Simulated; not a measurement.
# BaHCl: the ³⁵Cl central transition at 9.4 and 14.1 T

BaHCl in the tetragonal space group P4/nmm. The field gradients at the nuclei come from a PBE calculation by the program. ³⁵Cl has spin 3/2. Drawn is its central transition under fast spinning, to second order in the quadrupolar coupling, with 2.9 ppm of broadening; dotted lines mark the isotropic shift.

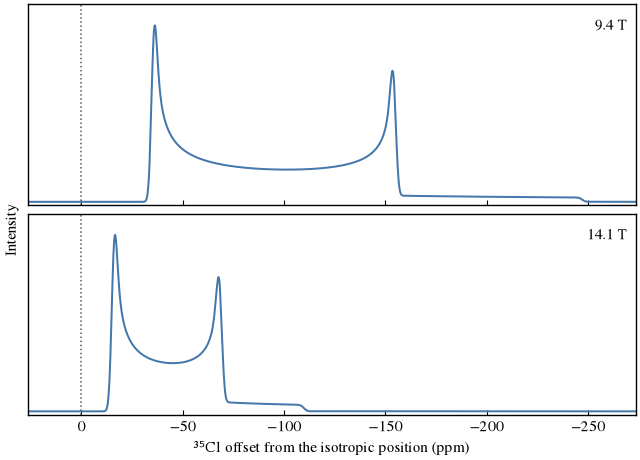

| site | neighbours | atoms in the computed cell | C_Q (MHz) | η |
| --- | --- | --- | --- | --- |
| Cl | five Ba at 3.13 to 3.27 Å | 2 | 2.47 | 0.00 |

The steps and horns of the line aren't separate sites; they belong to crystallites turned differently against the field. The second-order effect pulls the line to the right of its isotropic position, the centre of gravity of Cl by 98.9 ppm at 9.4 T and by 44.0 ppm at 14.1 T. In ppm it falls with the square of the field, so the line also narrows by the same factor, 2.2.

Measured cost: 5.8 s on 2 threads of Arm Neoverse N1, shared host (SCF and fields at the nuclei, PBE, BaHCl, 6 atoms, k-mesh 4×4×3, cutoff 420 eV).
